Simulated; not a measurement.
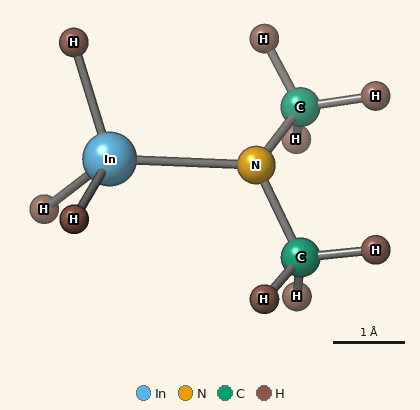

**Figure 1.** The input geometry (ball-and-stick view, seen at a tilt). Sticks mark near contacts. Bond lengths as drawn: C–H 1.09 to 1.10 Å, C–N 1.45 Å, H–In 1.72 to 1.76 Å and In–N 2.08 Å.

Run report: C₂H₉InN (charge −1), geometry relaxation

System: C₂H₉InN, charge −1.
Method: RKS PBE0-D4/def2-SVPD.

The geometry: GFN2-xTB (ALPB water) start.

**Output**
```
Functional definition: PBE0
  name "PBE0"
  cite "Adamo & Barone, J. Chem. Phys. 110, 6158 (1999) doi:10.1063/1.478522"
  cite "Perdew, Burke & Ernzerhof, Phys. Rev. Lett. 77, 3865 (1996) doi:10.1103/PhysRevLett.77.3865"
  parent pbe
  parameter a = 0.25
  parameter kappa = 0.804
  parameter beta = 0.06672455060314922
  exchange = (1 - a)*pbe_x(kappa = kappa, mu = beta*pi^2/3) + a*exact_x
  correlation = pbe_c(beta = beta)
these checks for a lower state are left out or cut short: stability, starts, cluster_reference, orbital_swaps, neighbouring_geometries, increment
1876 factors; integrals over basis functions are off by at most 3.6e-4 eV
mean field evaluation 1: about -8875.2151 eV, gradient 2.8e1 eV
mean field evaluation 2: about -8875.4711 eV, gradient 2.8e1 eV
mean field evaluation 4: about -8877.2930 eV, gradient 2.0e0 eV
mean field evaluation 8: about -8877.3178 eV, gradient 6.8e-2 eV
mean field evaluation 16: about -8877.3178 eV, gradient 7.9e-6 eV
mean field -8877.31784750 eV, -326.2354136335 hartree, gradient 1.4e-6 eV, S^2 0.000000; 0 other end points of the search recorded, 0 dependent functions left out
the calculation of the forces begins
reference -8877.31789470 eV, -326.2354153679 hartree; 25, 25 occupied and 139, 139 virtual orbitals, 1876 factors
relax step   1: F+E_penalty+E_count = -8877.58068476 eV  Δ(F+E_penalty+E_count) = +0.000e0 eV  max|allowed force component| = 1.317e0 eV/Å  Δτ_max = 0.0000 Å  (16 SCF iters, accepted)
these checks for a lower state are left out or cut short: stability, starts, cluster_reference, orbital_swaps, neighbouring_geometries, increment
1876 factors; integrals over basis functions are off by at most 3.6e-4 eV
mean field -8877.48225626 eV, -326.2414555440 hartree, gradient 1.9e-6 eV, S^2 0.000000; 0 other end points of the search recorded, 0 dependent functions left out
the calculation of the forces begins
reference -8877.48230435 eV, -326.2414573113 hartree; 25, 25 occupied and 139, 139 virtual orbitals, 1876 factors
relax step   2: F+E_penalty+E_count = -8877.74172595 eV  Δ(F+E_penalty+E_count) = -1.610e-1 eV  max|allowed force component| = 6.648e-1 eV/Å  Δτ_max = 0.1914 Å  (18 SCF iters, accepted)
these checks for a lower state are left out or cut short: stability, starts, cluster_reference, orbital_swaps, neighbouring_geometries, increment
1876 factors; integrals over basis functions are off by at most 3.7e-4 eV
mean field evaluation 32: about -8877.5186 eV, gradient 7.6e-7 eV
mean field -8877.51863108 eV, -326.2427922941 hartree, gradient 7.8e-7 eV, S^2 0.000000; 0 other end points of the search recorded, 0 dependent functions left out
the calculation of the forces begins
reference -8877.51867905 eV, -326.2427940568 hartree; 25, 25 occupied and 139, 139 virtual orbitals, 1876 factors
relax step   3: F+E_penalty+E_count = -8877.77837179 eV  Δ(F+E_penalty+E_count) = -3.665e-2 eV  max|allowed force component| = 3.067e-1 eV/Å  Δτ_max = 0.0571 Å  (20 SCF iters, accepted)
these checks for a lower state are left out or cut short: stability, starts, cluster_reference, orbital_swaps, neighbouring_geometries, increment
1876 factors; integrals over basis functions are off by at most 3.7e-4 eV
mean field -8877.51400568 eV, -326.2426223138 hartree, gradient 1.5e-6 eV, S^2 0.000000; 0 other end points of the search recorded, 0 dependent functions left out
the calculation of the forces begins
reference -8877.51405440 eV, -326.2426241042 hartree; 25, 25 occupied and 139, 139 virtual orbitals, 1876 factors
relax step   4: F+E_penalty+E_count = -8877.77606240 eV  Δ(F+E_penalty+E_count) = +2.309e-3 eV  max|allowed force component| = 2.370e-1 eV/Å  Δτ_max = 0.1545 Å  (19 SCF iters, rejected (line search))
these checks for a lower state are left out or cut short: stability, starts, cluster_reference, orbital_swaps, neighbouring_geometries, increment
1876 factors; integrals over basis functions are off by at most 3.6e-4 eV
mean field -8877.51899523 eV, -326.2428056762 hartree, gradient 1.2e-6 eV, S^2 0.000000; 0 other end points of the search recorded, 0 dependent functions left out
the calculation of the forces begins
reference -8877.51904321 eV, -326.2428074396 hartree; 25, 25 occupied and 139, 139 virtual orbitals, 1876 factors
relax step   5: F+E_penalty+E_count = -8877.77965372 eV  Δ(F+E_penalty+E_count) = -1.282e-3 eV  max|allowed force component| = 2.328e-1 eV/Å  Δτ_max = 0.0772 Å  (19 SCF iters, accepted)
these checks for a lower state are left out or cut short: stability, starts, cluster_reference, orbital_swaps, neighbouring_geometries, increment
1876 factors; integrals over basis functions are off by at most 3.7e-4 eV
mean field -8877.52382782 eV, -326.2429832707 hartree, gradient 2.7e-6 eV, S^2 0.000000; 0 other end points of the search recorded, 0 dependent functions left out
the calculation of the forces begins
reference -8877.52387608 eV, -326.2429850442 hartree; 25, 25 occupied and 139, 139 virtual orbitals, 1876 factors
relax step   6: F+E_penalty+E_count = -8877.78480858 eV  Δ(F+E_penalty+E_count) = -5.155e-3 eV  max|allowed force component| = 8.074e-3 eV/Å  Δτ_max = 0.0235 Å  (19 SCF iters, accepted)
```

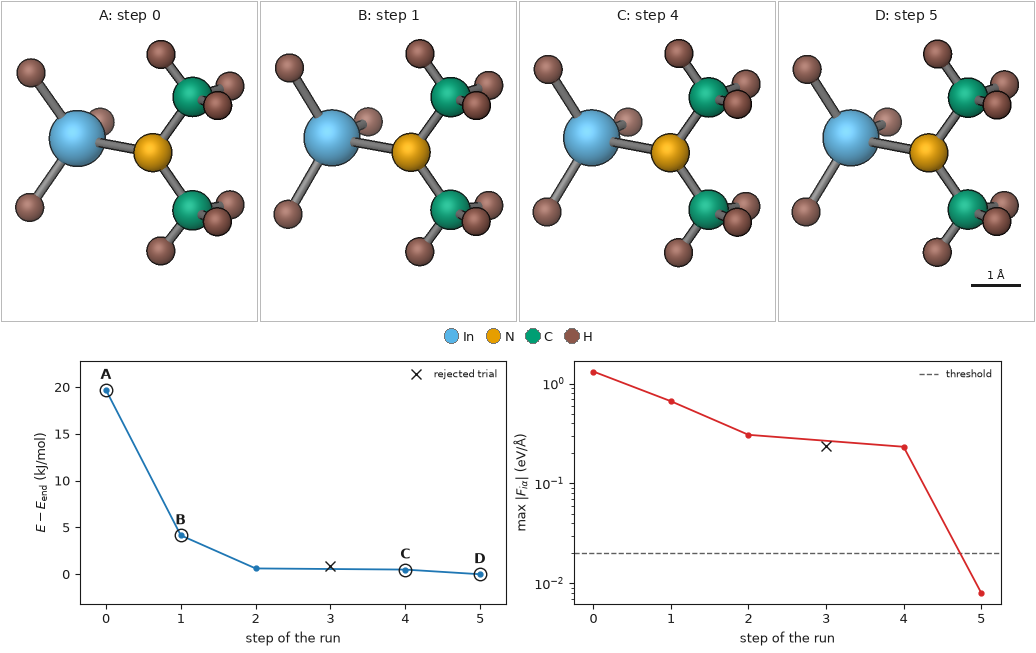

**Figure 2.** Frames of the relaxation (ball-and-stick view, seen at a tilt) above the curves, on which the letters mark them (the first geometry is step 0 here and step 1 in the log).

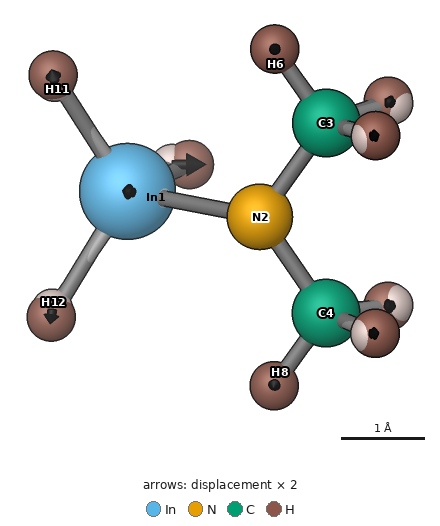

**Figure 3.** Start (faint) and end (solid) with the displacements as black arrows, magnified 2 times (ball-and-stick view, seen at a tilt). The two geometries are laid on each other by the best rigid fit. After 5 geometry steps the energy has fallen by 19.7 kJ/mol. Largest force component: 1.3 eV/Å at the start, 0.0081 eV/Å at the end. The line search rejected the trial step at point 3 (counted from 0) and went back. H13 moves most after the best rigid fit: 0.21 Å. By element the largest moves are H 0.21 Å, In 0.09 Å, C 0.04 Å, N 0.03 Å. Among the contacts that change: In1–N2 2.076 → 2.167 Å, In1–H11 1.722 → 1.778 Å, In1–H13 1.765 → 1.791 Å, N2–C3 1.447 → 1.425 Å. Among the angles that change: N2–In1–H13 116.2° → 107.7°, H12–In1–H13 105.4° → 111.9°, H11–In1–H13 105.6° → 111.9°. (Atoms are counted from 1 in the order of the input.)

```
Total energy: -8877.78485684 eV, -326.2525759101 hartree
Atom 0 at     0.002530     0.002797    -1.905154 Å, force     0.004664     0.006417     0.001282 eV/Å
Atom 1 at     0.206293     0.368730     0.221452 Å, force     0.001264     0.002240    -0.002904 eV/Å
Atom 2 at     1.055319    -0.521313     0.941820 Å, force     0.008074     0.000202    -0.007925 eV/Å
Atom 3 at    -0.997732     0.625810     0.939894 Å, force    -0.003812     0.007863    -0.007233 eV/Å
Atom 4 at     1.338785    -0.109752     1.940729 Å, force     0.002340     0.000346     0.002263 eV/Å
Atom 5 at     1.991962    -0.705412     0.390018 Å, force    -0.005228     0.002441     0.004769 eV/Å
Atom 6 at     0.600442    -1.525684     1.151721 Å, force    -0.006762    -0.004438     0.000135 eV/Å
Atom 7 at    -1.644537     1.326954     0.386908 Å, force     0.005103    -0.003033     0.005084 eV/Å
Atom 8 at    -1.615145    -0.287825     1.149061 Å, force    -0.000507    -0.008039     0.000282 eV/Å
Atom 9 at    -0.797243     1.083290     1.938925 Å, force    -0.001376     0.002259     0.002370 eV/Å
Atom 10 at     1.668211    -0.097062    -2.519777 Å, force    -0.000911    -0.001786    -0.000259 eV/Å
Atom 11 at    -0.930223     1.383087    -2.527135 Å, force    -0.001651    -0.001695     0.000100 eV/Å
Atom 12 at    -0.878661    -1.543630    -2.108453 Å, force    -0.001198    -0.002776     0.002037 eV/Å
Dipole moment:    -0.002636    -0.005004     0.284713 e Å
Checks for a lower state left out: stability, starts, cluster_reference, orbital_swaps, neighbouring_geometries, increment
```

**Trajectory as extended XYZ (Å, eV, eV/Å), 6 frames, from step=1 to step=6**
```
13
Properties=species:S:1:pos:R:3:forces:R:3 step=1 energy=-8877.58069
In    0.0087    0.0144   -1.8156   -0.1829  -0.3254  -0.9650
N     0.1903    0.3412    0.2267   -0.0655  -0.1443   1.3174
C     1.0634   -0.5393    0.9730   -0.6504   0.7750  -0.8269
C    -1.0177    0.6214    0.9717    0.9788  -0.1482  -0.8227
H     1.3616   -0.0609    1.9160    0.2283   0.0250   0.4542
H     1.9546   -0.7345    0.3713    0.3212  -0.1417   0.0242
H     0.5890   -1.5066    1.2159   -0.0698  -0.3992   0.1857
H    -1.6553    1.2716    0.3669   -0.2833   0.1943   0.0301
H    -1.5883   -0.2913    1.2199   -0.3012  -0.2634   0.1839
H    -0.7691    1.1323    1.9120   -0.0996   0.2103   0.4554
H     1.5739   -0.0973   -2.5260    0.7501  -0.0124  -0.0982
H    -0.8740    1.3066   -2.5350   -0.3898   0.6443  -0.1031
H    -0.8371   -1.4577   -2.2968   -0.2360  -0.4143   0.1649
13
Properties=species:S:1:pos:R:3:forces:R:3 step=2 energy=-8877.74173
In    0.0062    0.0098   -1.9226   -0.0692  -0.1206  -0.1587
N     0.1800    0.3228    0.1951   -0.0262  -0.0597   0.6648
C     1.0569   -0.5370    0.9487   -0.4128   0.4246  -0.5567
C    -1.0127    0.6170    0.9476    0.5677  -0.1278  -0.5539
H     1.3566   -0.0652    1.9063    0.0858   0.0247   0.1852
H     1.9695   -0.7405    0.3712    0.1092  -0.0523   0.0122
H     0.5985   -1.5184    1.2090   -0.0249  -0.1840   0.0851
H    -1.6675    1.2827    0.3679   -0.0988   0.0648   0.0138
H    -1.6047   -0.2893    1.2114   -0.1423  -0.1159   0.0834
H    -0.7703    1.1243    1.9034   -0.0237   0.0856   0.1849
H     1.7255   -0.0813   -2.4858   -0.3207   0.0040   0.0332
H    -0.9370    1.4467   -2.4953    0.1645  -0.2775   0.0356
H    -0.9009   -1.5717   -2.1569    0.1913   0.3339  -0.0290
13
Properties=species:S:1:pos:R:3:forces:R:3 step=3 energy=-8877.77837
In    0.0029    0.0038   -1.9081   -0.0199  -0.0350  -0.0997
N     0.1927    0.3454    0.2165   -0.0417  -0.0793   0.2732
C     1.0574   -0.5290    0.9536   -0.2042   0.2407  -0.2623
C    -1.0063    0.6215    0.9523    0.3067  -0.0475  -0.2594
H     1.3575   -0.0796    1.9280    0.0338  -0.0182   0.0636
H     1.9779   -0.7281    0.3825    0.0326  -0.0274   0.0283
H     0.5970   -1.5192    1.1981    0.0064  -0.0694   0.0384
H    -1.6602    1.2979    0.3796   -0.0389   0.0138   0.0287
H    -1.6058   -0.2909    1.1982   -0.0614  -0.0293   0.0373
H    -0.7833    1.1153    1.9260   -0.0327   0.0180   0.0618
H     1.6780   -0.0954   -2.5123   -0.0366   0.0081   0.0223
H    -0.9260    1.3973   -2.5216    0.0247  -0.0278   0.0226
H    -0.8817   -1.5388   -2.1927    0.0312   0.0534   0.0452
13
Properties=species:S:1:pos:R:3:forces:R:3 step=4 energy=-8877.77606 accepted=F
In    0.0068    0.0101   -1.9113   -0.0009  -0.0014   0.0620
N     0.2341    0.4187    0.2122   -0.0711  -0.1293   0.2128
C     1.0423   -0.5054    0.9382    0.2330  -0.1382  -0.1007
C    -0.9775    0.6232    0.9363   -0.2370   0.1283  -0.1019
H     1.3107   -0.1241    1.9530   -0.0265   0.0188  -0.0054
H     1.9912   -0.7075    0.4130   -0.0116   0.0078  -0.0081
H     0.5525   -1.5026    1.1142    0.0268   0.0641  -0.0087
H    -1.6459    1.3254    0.4099    0.0123  -0.0048  -0.0082
H    -1.5704   -0.3162    1.1116    0.0384   0.0532  -0.0082
H    -0.7945    1.0519    1.9511    0.0290  -0.0113  -0.0028
H     1.6638   -0.1047   -2.5410    0.0026  -0.0027  -0.0107
H    -0.9345    1.3750   -2.5488   -0.0039   0.0004  -0.0104
H    -0.8784   -1.5438   -2.0383    0.0091   0.0152  -0.0096
13
Properties=species:S:1:pos:R:3:forces:R:3 step=5 energy=-8877.77965
In    0.0034    0.0042   -1.9112   -0.0016  -0.0025   0.0588
N     0.1983    0.3548    0.2216    0.0490   0.0901  -0.2017
C     1.0585   -0.5229    0.9360    0.0107  -0.1428   0.2328
C    -1.0012    0.6271    0.9342   -0.1238  -0.0662   0.2304
H     1.3562   -0.1122    1.9318   -0.0246   0.0658  -0.0014
H     1.9948   -0.7186    0.3893   -0.0198   0.0597  -0.0962
H     0.6166   -1.5296    1.1683   -0.0518   0.0095  -0.0457
H    -1.6575    1.3229    0.3873    0.0603   0.0132  -0.0965
H    -1.6273   -0.2771    1.1645    0.0337  -0.0371  -0.0446
H    -0.8090    1.0951    1.9307    0.0691   0.0131  -0.0003
H     1.6714   -0.0920   -2.5144    0.0112  -0.0040  -0.0110
H    -0.9261    1.3890   -2.5225   -0.0095   0.0075  -0.0106
H    -0.8781   -1.5408   -2.1156   -0.0030  -0.0063  -0.0140
13
Properties=species:S:1:pos:R:3:forces:R:3 step=6 energy=-8877.78481
In    0.0025    0.0028   -1.9052    0.0047   0.0064   0.0013
N     0.2063    0.3687    0.2215    0.0013   0.0022  -0.0029
C     1.0553   -0.5213    0.9418    0.0081   0.0002  -0.0079
C    -0.9977    0.6258    0.9399   -0.0038   0.0079  -0.0072
H     1.3388   -0.1098    1.9407    0.0023   0.0003   0.0023
H     1.9920   -0.7054    0.3900   -0.0052   0.0024   0.0048
H     0.6004   -1.5257    1.1517   -0.0068  -0.0044   0.0001
H    -1.6445    1.3270    0.3869    0.0051  -0.0030   0.0051
H    -1.6151   -0.2878    1.1491   -0.0005  -0.0080   0.0003
H    -0.7972    1.0833    1.9389   -0.0014   0.0023   0.0024
H     1.6682   -0.0971   -2.5198   -0.0009  -0.0018  -0.0003
H    -0.9302    1.3831   -2.5271   -0.0017  -0.0017   0.0001
H    -0.8787   -1.5436   -2.1085   -0.0012  -0.0028   0.0020
```

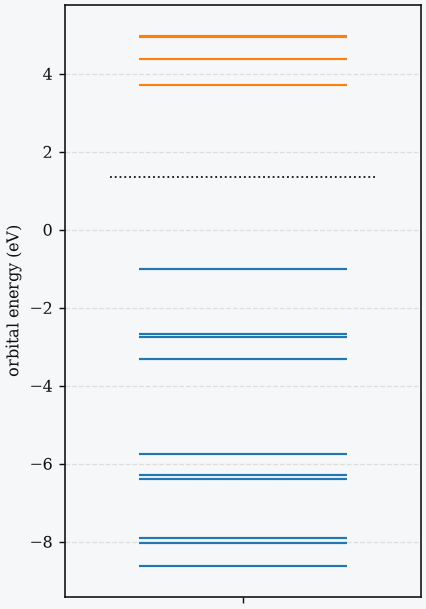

**Figure 4.** Orbital energies near the frontier; the dotted line parts filled from empty levels, and levels within 0.02 eV of each other stand side by side. Highest filled −1.00 eV, lowest empty 3.72 eV, 4.72 eV apart.

This output came from the following input.

**Input file**
```yaml
crystal:
  periodic: [false, false, false]
  atoms:
    - {symbol: In, position_ang: [0.008720, 0.014440, -1.815640]}
    - {symbol: N, position_ang: [0.190250, 0.341230, 0.226690]}
    - {symbol: C, position_ang: [1.063360, -0.539280, 0.972960]}
    - {symbol: C, position_ang: [-1.017740, 0.621380, 0.971740]}
    - {symbol: H, position_ang: [1.361640, -0.060950, 1.915960]}
    - {symbol: H, position_ang: [1.954580, -0.734500, 0.371340]}
    - {symbol: H, position_ang: [0.589040, -1.506580, 1.215900]}
    - {symbol: H, position_ang: [-1.655250, 1.271630, 0.366940]}
    - {symbol: H, position_ang: [-1.588290, -0.291330, 1.219920]}
    - {symbol: H, position_ang: [-0.769120, 1.132340, 1.912010]}
    - {symbol: H, position_ang: [1.573900, -0.097300, -2.526020]}
    - {symbol: H, position_ang: [-0.873990, 1.306610, -2.535010]}
    - {symbol: H, position_ang: [-0.837100, -1.457700, -2.296780]}
basis:
  gaussian: {orbitals: def2-SVPD}
total_charge: -1
hamiltonian: {xc: pbe0, dispersion: d4}
scf: {lower_state_search: "off"}
output: {orbitals: {seedname: orbitals}}
relax: {f_tol: 0.02, max_steps: 100}
```

Launch command:
```bash
dft run in.yaml --threads 4 --pin off --events-out ev --progress --plain --max-ram 3916MiB
```

**Results in brief**

- outcome: converged
- total energy: −8877.7849 eV
- mean-field energy: −8877.5239 eV
- dispersion energy: −0.2610 eV
- HOMO: −1.00 eV
- LUMO: 3.72 eV
- largest force (length of the vector) at the end: 0.011 eV/Å
- hardware: 4 threads of Arm Neoverse V1, 95 GiB of memory available, shared host
- wall time: 23 s (CPU time 83 s)
- peak memory: 0.5 GiB
